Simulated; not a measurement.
# Spinning sidebands of ³¹P in LiCoPO₄

LiCoPO₄ (space group C2/c, No. 15). Each Co ion has spin 3/2; the little of its spin density that sits at the other nuclei shifts their NMR lines. That density was computed with PBEsol (U = 3.3 eV on Co), relaxed atoms and all moments parallel, and scaled down to the polarisation that a field gives above the ordering temperature, as S(S + 1)/(T − θ), with θ set to zero, which leaves the size of the shifts rough. The spread of the sidebands comes from the dipole fields of the ions. The spectra are drawn for 4.7 T (81.1 MHz) and 320 K, with lines of a set width; real ones are often much broader and then run together.

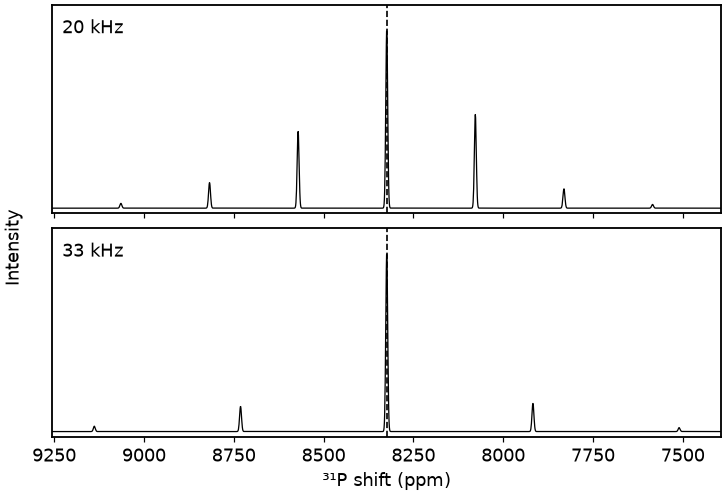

The isotropic line stands at 8324 ppm (dashed) in both spectra. All others are sidebands, 247 ppm apart at 20 kHz and 407 ppm at 33 kHz, so they move when the rate changes and give themselves away. Faster spinning also leaves fewer of them. Orbital shifts and those from an anisotropic g aren't included. The moment is taken as spin alone, though Co in this state can carry an orbital part. NMR of LiCoPO₄ has been measured on another structure (Pnma).

Cost of the run (SCF and fields at the nuclei, PBEsol+U, spin-polarised, LiCoPO4, 28 atoms, k-mesh 5×5×2, cutoff 420 eV): 84 s of wall time on 8 threads of Arm Neoverse V1, shared host.
